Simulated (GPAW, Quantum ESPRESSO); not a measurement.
# Near-edge structure at the O K edge of RbHO (P2_1/m), part 4 of 6

Do two independent programs agree on the O K edge of RbHO (P2_1/m)? The same cell and functional are run with XSpectra and with GPAW.

Quantum ESPRESSO 7.5 and GPAW 26.7.0; core-hole supercells, plane-wave PAW LDA.

So far. Step 8 (Spectrum with FCH, O atom 3 (Quantum ESPRESSO)): The hole costs E(hole) − E(ground) = 528.69 eV, and the lowest empty level of the hole cell lies at 5.70 eV, which puts the zero at 534.38 eV. One term is added: -8.83 eV, since the hole is spin-paired here and a spin-polarised one costs that much less in the free atom (computed apart). The photon energy is then 525.55 eV.

## Step 12: Ground state of the crystal (GPAW)

Level of this step: plane-wave PAW DFT, LDA, self-consistent field (GPAW).

The second program starts from its own ground state, on the same cell and functional.

scf.py reads:

```python
import numpy as np
from ase import Atoms
from ase.parallel import parprint, paropen
from gpaw import GPAW, PW, FermiDirac, Mixer, MixerDif, setup_paths
from gpaw.test import gen
setup_paths.insert(0, '.')
gen('O', name='nch1s', xcname='LDA', corehole=(1, 0, 0), write_xml=True)
from gpaw.mpi import world
world.barrier()

atoms = Atoms('Rb2O2H2',
    cell=[[4.17235912, 0, 0],
     [0, 4.15620205, 0],
     [-1.45568187, 0, 5.77172594]],
    scaled_positions=[[0.82666324, 0.75, 0.71171869],
     [0.17333676, 0.25, 0.28828131],
     [0.67095847, 0.75, 0.23010741],
     [0.32904153, 0.25, 0.76989259],
     [0.5221511, 0.75, 0.07765031],
     [0.4778489, 0.25, 0.92234969]],
    pbc=True)
atoms.calc = calc = GPAW(legacy_gpaw=True, mode=PW(500, force_complex_dtype=True), xc='LDA', setups={2: 'nch1s'},
    kpts={'size': (6, 6, 5), 'gamma': True}, occupations=FermiDirac(0.05),
    charge=0, mixer=Mixer(0.1, 5, 50), maxiter=150,
    convergence={'density': 0.0001, 'eigenstates': 1e-6}, txt='scf.txt')
energy = atoms.get_potential_energy() + calc.get_reference_energy()
ef = calc.get_fermi_level()
out = dict(energy=energy, fermi=ef, forces=atoms.get_forces().tolist())
parprint(f'all-electron energy {energy:.4f} eV, Fermi level {ef:.4f} eV')
ev = np.array([[calc.get_eigenvalues(k, s) for k in range(len(calc.get_ibz_k_points()))] for s in range(calc.get_number_of_spins())])
out['homo'], out['lumo'], out['counts'] = ev[ev < ef].max(), ev[ev > ef].min(), sorted(set((ev < ef).sum((0, 2)).tolist()))
out['filled'] = (ev[:, 0] < ef).sum(1).tolist()
import json
with paropen('out.json', 'w') as f:
    json.dump(out, f)
```

Launch:

```bash
$ OMP_NUM_THREADS=1 mpirun -n 4 gpaw python scf.py
```

Numbers of over 12 decimals in the logs are rounded to 6 here.

The log of the run:

```text
Input parameters:
  convergence: {density: 0.0001,
                eigenstates: 1e-06}
  kpts: {gamma: True,
         size: (6, 6, 5)}
  maxiter: 150
  mixer: {backend: pulay,
          beta: 0.1,
          method: separate,
          nmaxold: 5,
          weight: 50}
  mode: {ecut: 500.0,
         force_complex_dtype: True,
         name: pw}
  occupations: {fixmagmom: False,
                name: fermi-dirac,
[...]
2s(2) :    -0.872866     1.079797
*s    :     0.127134
2p(4) :    -0.337925     0.876472
*p    :     0.662075
*d    :     0.000000
--------------------------------

Diagonalizing with gridspacing h=0.050

state   all-electron     PAW
-------------------------------
2s:      -0.872866    -0.873954
2p:      -0.337925    -0.341740
*d:                    0.050276
*f:                    0.077289
-------------------------------
all-electron energy -166121.5667 eV, Fermi level 2.7464 eV
[key lines of the parts left out:]
Converged after 14 iterations.
Dipole moment: (0.000000, 0.000000, -0.000000) |e|*Ang
Free energy:    -27.979192
Fermi level: 2.74641
```

The mesh shows a gap of 3.00 eV, so the hole is first treated in a charged cell, without the excited electron.

## Step 13: Spectrum without a core hole, O atom 3 (GPAW)

This cheap baseline ignores the attraction of the hole: it shows the absorber's empty states as they are in the ground state. The data set with a hole of occupation 0 only carries the core orbital.

xas.py reads:

```python
import numpy as np
from ase import Atoms
from ase.parallel import parprint, paropen
from gpaw import GPAW, PW, FermiDirac, Mixer, MixerDif, setup_paths
from gpaw.test import gen
setup_paths.insert(0, '.')
gen('O', name='nch1s', xcname='LDA', corehole=(1, 0, 0), write_xml=True)
from gpaw.mpi import world
world.barrier()

atoms = Atoms('Rb2O2H2',
    cell=[[4.17235912, 0, 0],
     [0, 4.15620205, 0],
     [-1.45568187, 0, 5.77172594]],
    scaled_positions=[[0.82666324, 0.75, 0.71171869],
     [0.17333676, 0.25, 0.28828131],
     [0.67095847, 0.75, 0.23010741],
     [0.32904153, 0.25, 0.76989259],
     [0.5221511, 0.75, 0.07765031],
     [0.4778489, 0.25, 0.92234969]],
    pbc=True)
atoms.calc = calc = GPAW(legacy_gpaw=True, mode=PW(500, force_complex_dtype=True), xc='LDA', setups={2: 'nch1s'},
    kpts={'size': (6, 6, 5), 'gamma': True}, occupations=FermiDirac(0.02),
    charge=0, mixer=Mixer(0.1, 5, 50), maxiter=150,
    convergence={'density': 0.0001, 'eigenstates': 1e-6}, txt='scf.txt')
energy = atoms.get_potential_energy() + calc.get_reference_energy()
ef = calc.get_fermi_level()
out = dict(energy=energy, fermi=ef, forces=atoms.get_forces().tolist())
parprint(f'all-electron energy {energy:.4f} eV, Fermi level {ef:.4f} eV')
ev = np.array([[calc.get_eigenvalues(k, s) for k in range(len(calc.get_ibz_k_points()))] for s in range(calc.get_number_of_spins())])
out['homo'], out['lumo'], out['counts'] = ev[ev < ef].max(), ev[ev > ef].min(), sorted(set((ev < ef).sum((0, 2)).tolist()))
out['filled'] = (ev[:, 0] < ef).sum(1).tolist()

from ase.units import Ha
from gpaw.xas import dipole_matrix_elements
nb = int(calc.get_number_of_electrons() / 2) + 63
top, nb = nb, nb + 8 + nb // 12
nscf = calc.fixed_density(kpts={'size': (6, 6, 4), 'gamma': True}, nbands=nb,
    convergence={'bands': top, 'eigenstates': 5e-3}, maxiter=60, txt='nscf.txt')
cell = atoms.cell.array
ops = [cell.T @ U.T @ np.linalg.inv(cell.T) for U in nscf.wfs.kd.symmetry.op_scc]
filled = [16]  # bands filled in the ground state, by spin
E = np.arange(-25, 34, 0.1)
fwhm = np.interp(E, [4, 25], [0.9, 3.5])
Y, X, zero, highest = 0, 0, 1e9, 1e9
for spin in range(nscf.get_number_of_spins()):
    wfs = nscf.wfs
    mine = wfs.bd.get_slice()  # this rank's bands
    A = dipole_matrix_elements(wfs.setups[2])
    eps = np.zeros((wfs.kd.nibzkpts, nb))
    d = np.zeros((3, A.shape[1], wfs.kd.nibzkpts, nb), complex)
    for kpt in wfs.kpt_u:
        if kpt.s == spin and 2 in kpt.P_ani:
            eps[kpt.k, mine] = kpt.eps_n * Ha
            d[:, :, kpt.k, mine] = (kpt.weight * wfs.nspins / 2) ** 0.5 * np.inner(A, kpt.P_ani[2])
    world.sum(eps)
    world.sum(d)
    T = np.einsum('amkn,bmkn->abkn', d, d.conj()).real
    T = sum(np.einsum('ai,ijkn,bj->abkn', R, T, R) for R in ops) / len(ops)
    empty = np.ones_like(eps, bool) & (np.arange(nb) >= filled[spin])
    zero, highest = min(zero, eps[empty].min()), min(highest, eps[:, top - 1].min())
    lines = [(eps, T, empty)] if spin == 0 else lines + [(eps, T, empty)]
for eps, T, empty in lines:
    f = np.einsum('aakn->akn', T).reshape(3, -1)
    x = eps.ravel() - zero
    w = np.interp(x, E, fwhm) / 2.35482
    g = np.exp(-0.5 * ((E[:, None] - x) / w) ** 2) / (w * (2 * np.pi) ** 0.5)
    Y = Y + (f * empty.ravel()) @ g.T
    X = X + (f * ~empty.ravel()) @ g.T
out.update(E=E.round(2).tolist(), xas=Y.tolist(), xes=X.tolist(), zero=zero, valid=highest - zero, nk=len(eps), nb=nb)
for i in range(0, len(E), 10):
    parprint(f'{E[i]:7.2f}', *(f'{v:10.3e}' for v in Y[:, i]))
import json
with paropen('out.json', 'w') as f:
    json.dump(out, f)
```

Launch:

```bash
$ OMP_NUM_THREADS=1 mpirun -n 4 gpaw python xas.py
```

The log of the run:

```text
Input parameters:
  convergence: {density: 0.0001,
                eigenstates: 1e-06}
  kpts: {gamma: True,
         size: (6, 6, 5)}
  maxiter: 150
  mixer: {backend: pulay,
          beta: 0.1,
          method: separate,
          nmaxold: 5,
          weight: 50}
  mode: {ecut: 500.0,
         force_complex_dtype: True,
         name: pw}
  occupations: {fixmagmom: False,
                name: fermi-dirac,
[...]
*p    :     0.662075
*d    :     0.000000
--------------------------------

Diagonalizing with gridspacing h=0.050

state   all-electron     PAW
-------------------------------
2s:      -0.872866    -0.873954
2p:      -0.337925    -0.341740
*d:                    0.050276
*f:                    0.077289
-------------------------------
all-electron energy -166121.5667 eV, Fermi level 2.4381 eV
[...]
32.00  5.973e-05  5.719e-05  5.460e-05
  33.00  5.668e-05  5.650e-05  5.681e-05
[key lines of the parts left out:]
Converged after 14 iterations.
Dipole moment: (0.000000, 0.000000, -0.000000) |e|*Ang
Free energy:    -27.979192
Fermi level: 2.43810
```

The O K spectrum, O atom 3, no core hole (energy from the lowest empty level; intensity scaled to a mean of 1 over the first 20 eV; polarised curves are means over the symmetry-equivalent atoms):

```
E (eV)  isotropic  ε ∥ x  ε ∥ y  ε ∥ z
  -2.0       0.00   0.00   0.00   0.00
  -0.5       0.00   0.00   0.00   0.00
   1.0       0.17   0.12   0.14   0.25
   2.5       1.35   1.03   1.05   1.98
   4.0       1.16   1.14   1.20   1.15
   5.5       1.34   1.47   1.32   1.24
   7.0       1.48   1.23   1.65   1.55
   8.5       1.30   1.52   1.01   1.37
  10.0       0.95   0.94   0.56   1.35
  11.5       0.85   0.63   0.73   1.19
  13.0       0.74   0.55   0.62   1.04
  14.5       0.82   0.74   0.78   0.95
  16.0       1.17   1.25   1.14   1.11
  17.5       1.04   1.02   0.86   1.23
  19.0       0.80   0.72   0.65   1.04
  20.5       0.74   0.66   0.67   0.89
  22.0       0.77   0.70   0.74   0.87
  23.5       0.78   0.76   0.78   0.81
  25.0       0.78   0.78   0.79   0.77
  26.5       0.79   0.80   0.79   0.77
  28.0       0.78   0.80   0.77   0.76
  29.5       0.73   0.77   0.73   0.69
  31.0       0.67   0.71   0.67   0.62
```

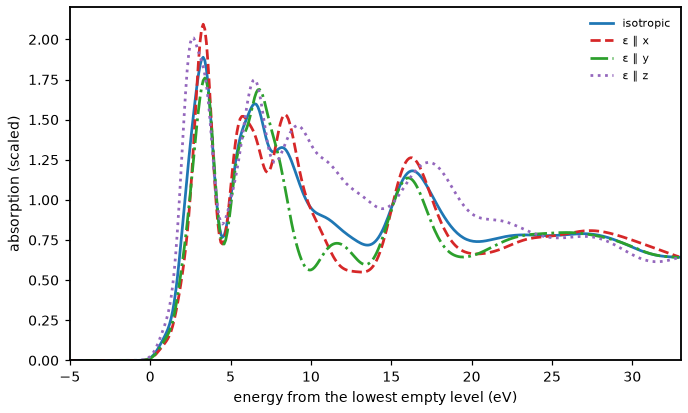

The O K edge, O atom 3, no core hole: main maxima at 3.3, 6.5 and 16.3 eV.

Main maxima below 24 eV (height): 3.3 eV (1.89), 6.5 eV (1.60) and 16.3 eV (1.18). 

The same matrix elements for filled bands give the O K emission of O atom 3 (ground-state approximation; energy from the lowest empty level, largest value 1):

```
E (eV)  emission
 -24.0      0.00
 -22.5      0.00
 -21.0      0.00
 -19.5      0.02
 -18.0      0.00
 -16.5      0.00
 -15.0      0.00
 -13.5      0.00
 -12.0      0.01
 -10.5      0.00
  -9.0      0.00
  -7.5      0.19
  -6.0      0.03
  -4.5      0.09
  -3.0      0.53
  -1.5      0.00
   0.0      0.00
   1.5      0.00
   3.0      0.00
```

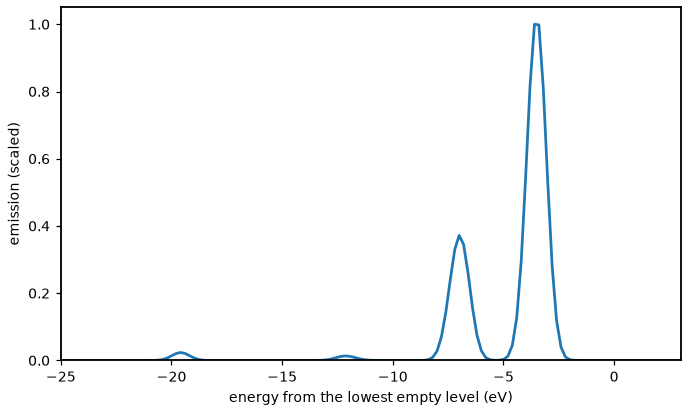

X-ray emission from the filled bands.

Emission maxima: -7.0 eV (0.37) and -3.6 eV (1.00).

## Step 14: Reference energy of the supercell (GPAW)

Total energies of two programs can't be mixed, so the cell and mesh of GPAW's hole run get a reference energy of their own.

Changes to scf.py since step 12:

```diff
@@ -10,15 +10,21 @@
 
-atoms = Atoms('Rb2O2H2',
-    cell=[[4.17235912, 0, 0],
-     [0, 4.15620205, 0],
-     [-1.45568187, 0, 5.77172594]],
-    scaled_positions=[[0.82666324, 0.75, 0.71171869],
-     [0.17333676, 0.25, 0.28828131],
-     [0.67095847, 0.75, 0.23010741],
-     [0.32904153, 0.25, 0.76989259],
-     [0.5221511, 0.75, 0.07765031],
-     [0.4778489, 0.25, 0.92234969]],
+atoms = Atoms('Rb4O4H4',
+    cell=[[-4.17235912, 4.15620205, 0],
+     [-4.17235912, -4.15620205, 0],
+     [2.71667724, 0, 5.77172594]],
+    scaled_positions=[[0.31752772, 0.56752772, 0.71171869],
+     [0.81752773, 0.06752772, 0.71171869],
+     [0.18247227, 0.93247227, 0.28828131],
+     [0.68247227, 0.43247228, 0.28828131],
+     [0.15457447, 0.40457447, 0.23010741],
+     [0.65457447, 0.90457447, 0.23010741],
+     [0.34542553, 0.09542553, 0.76989259],
+     [0.84542553, 0.59542553, 0.76989259],
+     [0.15274961, 0.40274961, 0.07765031],
+     [0.65274961, 0.90274961, 0.07765031],
+     [0.34725039, 0.0972504, 0.92234969],
+     [0.84725039, 0.59725039, 0.92234969]],
     pbc=True)
-atoms.calc = calc = GPAW(legacy_gpaw=True, mode=PW(500, force_complex_dtype=True), xc='LDA', setups={2: 'nch1s'},
-    kpts={'size': (6, 6, 5), 'gamma': True}, occupations=FermiDirac(0.05),
+atoms.calc = calc = GPAW(legacy_gpaw=True, mode=PW(500, force_complex_dtype=True), xc='LDA', setups={4: 'nch1s'},
+    kpts={'size': (3, 3, 3), 'gamma': True}, occupations=FermiDirac(0.02),
     charge=0, mixer=Mixer(0.1, 5, 50), maxiter=150,
```

Launch:

```bash
$ OMP_NUM_THREADS=1 mpirun -n 4 gpaw python scf.py
```

The log of the run:

```text
Input parameters:
  convergence: {density: 0.0001,
                eigenstates: 1e-06}
  kpts: {gamma: True,
         size: (3, 3, 3)}
  maxiter: 150
  mixer: {backend: pulay,
          beta: 0.1,
          method: separate,
          nmaxold: 5,
          weight: 50}
  mode: {ecut: 500.0,
         force_complex_dtype: True,
         name: pw}
  occupations: {fixmagmom: False,
                name: fermi-dirac,
[...]
2s(2) :    -0.872866     1.079797
*s    :     0.127134
2p(4) :    -0.337925     0.876472
*p    :     0.662075
*d    :     0.000000
--------------------------------

Diagonalizing with gridspacing h=0.050

state   all-electron     PAW
-------------------------------
2s:      -0.872866    -0.873954
2p:      -0.337925    -0.341740
*d:                    0.050276
*f:                    0.077289
-------------------------------
all-electron energy -332243.1304 eV, Fermi level 2.0689 eV
[key lines of the parts left out:]
Converged after 14 iterations.
Dipole moment: (0.000000, 0.000000, 0.000000) |e|*Ang
Free energy:    -55.955430
Fermi level: 2.06892
```

Reference energy: -332243.130 eV with the cores included.

[end of part 4 of 6]

[Banner, clock and machine lines of the logs are left out without a mark of their own.]

[Logs are printed without paths, hosts, clocks, repeated set-up lines and the standing remarks that a program may print on its own settings, such as how far it seeks lower states.]

[Hosts, paths, dates, database ids (printed as entryN), source tags and the programs' standing remarks are cut or masked in the printed files.]

[Lists of maxima count a maximum above −3 eV only where it reaches 4 % of the highest in the window and stands out from its surroundings by 2 % of it (1.5 % where it reaches 55 %); shoulders and weaker maxima are passed over, and of the rest the first, up to two pre-edge ones and the few strongest are named.]
